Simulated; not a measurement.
# C₃H₉ClZr: one molecule under many settings, part 2 of 2

Gaussian basis; the settings change from run to run.

## 9. B3LYP5/def2-SVP

Options: coordinates scaled by 1.05, high accuracy, the search for lower states set to light.

in.yaml

```yaml
crystal:
  periodic: [false, false, false]
  atoms:
    - {symbol: C, position_ang: [-1.457371, 1.602843, -0.074432]}
    - {symbol: Zr, position_ang: [0.106659, -0.007028, -0.635270]}
    - {symbol: C, position_ang: [2.035368, 0.457176, 0.556337]}
    - {symbol: C, position_ang: [-0.683993, -2.056648, 0.090100]}
    - {symbol: Cl, position_ang: [0.549642, -0.022805, -3.069906]}
    - {symbol: H, position_ang: [-2.495569, 1.128100, 0.079468]}
    - {symbol: H, position_ang: [-1.158474, 2.119267, 0.911877]}
    - {symbol: H, position_ang: [-1.557868, 2.415862, -0.881981]}
    - {symbol: H, position_ang: [2.150210, 1.591513, 0.721029]}
    - {symbol: H, position_ang: [1.995016, -0.045045, 1.593188]}
    - {symbol: H, position_ang: [2.981424, 0.082379, 0.019474]}
    - {symbol: H, position_ang: [-1.534726, -1.915139, 0.854647]}
    - {symbol: H, position_ang: [0.157575, -2.649197, 0.608361]}
    - {symbol: H, position_ang: [-1.087871, -2.701308, -0.772893]}
basis:
  gaussian: {orbitals: def2-SVP}
hamiltonian: {xc: {name: B3LYP5}}
accuracy: high
scf: {lower_state_search: light}
output: {forces: true}
```

Launch:

```bash
dft run in.yaml --threads 4 --pin off --events-out ev --progress --plain --max-ram 11315MiB
```

The log of the run, cut to the lines that bear on the results:

```text
Functional definition: B3LYP5
  name "B3LYP5"
  cite "Stephens, Devlin, Chabalowski & Frisch, J. Phys. Chem. 98, 11623 (1994) doi:10.1021/j100096a001"
  cite "Becke, Phys. Rev. A 38, 3098 (1988) doi:10.1103/PhysRevA.38.3098"
  cite "Lee, Yang & Parr, Phys. Rev. B 37, 785 (1988) doi:10.1103/PhysRevB.37.785"
  cite "Vosko, Wilk & Nusair, Can. J. Phys. 58, 1200 (1980) doi:10.1139/p80-159"
[...]
3309 factors; integrals over basis functions are off by at most 1.8e-8 eV
[...]
mean field -17051.66817886 eV, -626.6372475371 hartree, gradient 3.0e-8 eV, S^2 0.000000; 0 other end points of the search recorded, 0 dependent functions left out
[...]
reference -17051.66823881 eV, -626.6372497406 hartree; 28, 28 occupied and 108, 108 virtual orbitals, 3309 factors
Total energy: -17051.66823881 eV, -626.6372497406 hartree
[...]
Atom 4 at     0.549642    -0.022805    -3.069906 Å, force    -0.221731     0.008266     1.213352 eV/Å
Atom 5 at    -2.495569     1.128100     0.079468 Å, force     1.152539     0.552107    -0.171345 eV/Å
Atom 6 at    -1.158474     2.119267     0.911877 Å, force    -0.355739    -0.561615    -1.102385 eV/Å
Atom 7 at    -1.557868     2.415862    -0.881981 Å, force     0.108993    -0.907973     0.916276 eV/Å
Atom 8 at     2.150210     1.591513     0.721029 Å, force    -0.110232    -1.275586    -0.178587 eV/Å
Atom 9 at     1.995016    -0.045045     1.593188 Å, force     0.067515     0.571990    -1.153964 eV/Å
Atom 10 at     2.981424     0.082379     0.019474 Å, force    -1.061088     0.421260     0.614192 eV/Å
Atom 11 at    -1.534726    -1.915139     0.854647 Å, force     0.950111    -0.183102    -0.852956 eV/Å
Atom 12 at     0.157575    -2.649197     0.608361 Å, force    -0.957320     0.644672    -0.580661 eV/Å
Atom 13 at    -1.087871    -2.701308    -0.772893 Å, force     0.449235     0.720736     0.979862 eV/Å
Dipole moment:    -0.076516     0.001681     0.407912 e Å
```

It took 10 s on 4 threads of Arm Neoverse V2, shared host; peak memory 0.73 GiB.

Largest force 1.297 eV/Å, dipole 1.99 D.

## 10. revPBE0/def2-SVPD

This run has charge -1, multiplicity 2, restricted open-shell orbitals, D3(BJ) dispersion, relativity set to none, high accuracy.

in.yaml

```yaml
crystal:
  periodic: [false, false, false]
  atoms:
    - {symbol: C, position_ang: [-1.387972, 1.526517, -0.070888]}
    - {symbol: Zr, position_ang: [0.101580, -0.006694, -0.605019]}
    - {symbol: C, position_ang: [1.938446, 0.435406, 0.529844]}
    - {symbol: C, position_ang: [-0.651422, -1.958712, 0.085809]}
    - {symbol: Cl, position_ang: [0.523469, -0.021719, -2.923720]}
    - {symbol: H, position_ang: [-2.376732, 1.074381, 0.075684]}
    - {symbol: H, position_ang: [-1.103309, 2.018349, 0.868455]}
    - {symbol: H, position_ang: [-1.483684, 2.300821, -0.839981]}
    - {symbol: H, position_ang: [2.047819, 1.515727, 0.686695]}
    - {symbol: H, position_ang: [1.900016, -0.042900, 1.517322]}
    - {symbol: H, position_ang: [2.839451, 0.078456, 0.018547]}
    - {symbol: H, position_ang: [-1.461644, -1.823942, 0.813949]}
    - {symbol: H, position_ang: [0.150071, -2.523045, 0.579392]}
    - {symbol: H, position_ang: [-1.036068, -2.572674, -0.736089]}
basis:
  gaussian: {orbitals: def2-SVPD}
total_charge: -1
magnetization: {spin_polarized: false, initial_magnetization: 1}
hamiltonian: {xc: {name: revPBE0}, dispersion: d3bj, pseudopotentials: {relativity: none}}
accuracy: high
output: {forces: true}
```

Launched as before.

The log of the run, cut to the lines that bear on the results:

```text
Functional definition: revPBE0
  name "revPBE0"
  cite "Zhang & Yang, Phys. Rev. Lett. 80, 890 (1998) doi:10.1103/PhysRevLett.80.890"
  cite "Adamo & Barone, J. Chem. Phys. 110, 6158 (1999) doi:10.1063/1.478522"
  cite "Perdew, Burke & Ernzerhof, Phys. Rev. Lett. 77, 3865 (1996) doi:10.1103/PhysRevLett.77.3865"
[...]
3939 factors; integrals over basis functions are off by at most 3.9e-9 eV
[...]
mean field -17053.74736281 eV, -626.7136561381 hartree, gradient 2.5e-8 eV, S^2 0.750000; 8 other end points of the search recorded, 0 dependent functions left out
[...]
reference -17053.74736906 eV, -626.7136563676 hartree; 29, 28 occupied and 164, 165 virtual orbitals, 3939 factors
Total energy: -17054.39218430 eV, -626.7373528910 hartree
Atom 0 at    -1.387972     1.526517    -0.070888 Å, force    -0.525060     0.288070     0.124012 eV/Å
[...]
Atom 4 at     0.523469    -0.021719    -2.923720 Å, force     0.234714     0.072370    -1.866789 eV/Å
Atom 5 at    -2.376732     1.074381     0.075684 Å, force    -0.515073     0.037295     0.048700 eV/Å
Atom 6 at    -1.103309     2.018349     0.868455 Å, force     0.039053     0.224552     0.274889 eV/Å
Atom 7 at    -1.483684     2.300821    -0.839981 Å, force    -0.100354     0.377940    -0.196593 eV/Å
Atom 8 at     2.047819     1.515727     0.686695 Å, force     0.067904     0.318229     0.089642 eV/Å
Atom 9 at     1.900016    -0.042900     1.517322 Å, force     0.109110    -0.084068     0.426020 eV/Å
Atom 10 at     2.839451     0.078456     0.018547 Å, force     0.460943    -0.159651    -0.042590 eV/Å
Atom 11 at    -1.461644    -1.823942     0.813949 Å, force    -0.289400    -0.149660     0.358738 eV/Å
Atom 12 at     0.150071    -2.523045     0.579392 Å, force     0.212472    -0.325159     0.174454 eV/Å
Atom 13 at    -1.036068    -2.572674    -0.736089 Å, force    -0.122822    -0.263037    -0.231777 eV/Å
Dipole moment:    -0.006531    -0.002953     0.154451 e Å
```

It took 2.1 min on 4 threads of Arm Neoverse V2, shared host; peak memory 1.6 GiB.

Largest force 1.883 eV/Å.

## 11. All runs side by side

| level | charge | multiplicity | geometry | functions | energy (eV) | time |
| --- | --- | --- | --- | --- | --- | --- |
| r2SCANh/STO-3G | 0 | 1 | scaled | 60 | -110978.468 | 1.2 s |
| wPBEh/def2-SVP | 0 | 1 | relaxed | 136 | -17048.924 | 11 s |
| RPBE/def2-TZVP | 0 | 1 | shaken | 224 | -17063.836 | 6 s |
| PBE/def2-TZVP | 0 | 1 | relaxed | 224 | -17055.617 | 2.8 s |
| wB97X-V/STO-3G | -1 | 2 | shaken | 60 | -110954.355 | 22 s |
| wB97X/x2c-TZVPPall | 0 | 1 | relaxed | 340 | -113744.154 | 28 s |
| RPA/def2-mTZVPP | 0 | 1 | relaxed | 162 | -17044.871 | 6.5 s |
| B3LYP5/def2-SVP | 0 | 1 | scaled | 136 | -17051.668 | 10 s |
| revPBE0/def2-SVPD | -1 | 2 | relaxed | 193 | -17054.392 | 2.1 min |

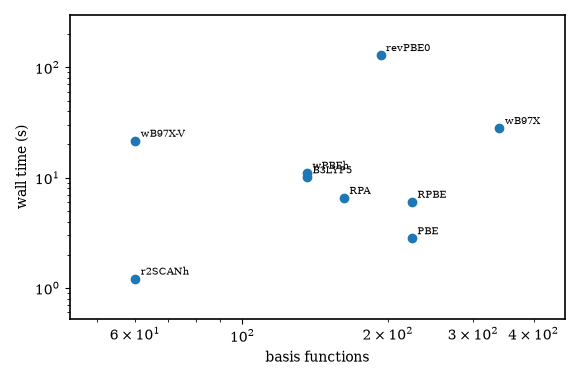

Wall time against the number of basis functions (shared host).

## 12. Results

This closing draws on all 2 parts.

| quantity | value |
| --- | --- |
| runs | 9 |
| quickest | r2SCANh/STO-3G, 1.2 s |
| slowest | revPBE0/def2-SVPD, 2.1 min |
| spread of total energies, same state and geometry | 96699.3 eV |
| dipole, same state and geometry | 1.85 to 1.95 D |

What this shows: Run time spans a factor of 106, from r2SCANh/STO-3G to revPBE0/def2-SVPD. The jobs differ in tasks and options as well as level. The totals spread over 96699 eV; they can't be compared across methods or bases. Some of these runs are scalar-relativistic and others not, which shifts the totals of all-electron atoms past neon by several eV an atom and more; core potentials, where a basis has them, take the core out of the total altogether. At the PBE0-D4/def2-TZVP geometry and in the same state, the sound runs without point charges leave forces up to 0.30 eV/Å (wPBEh/def2-SVP), against 6.4 eV/Å where the atoms were moved.
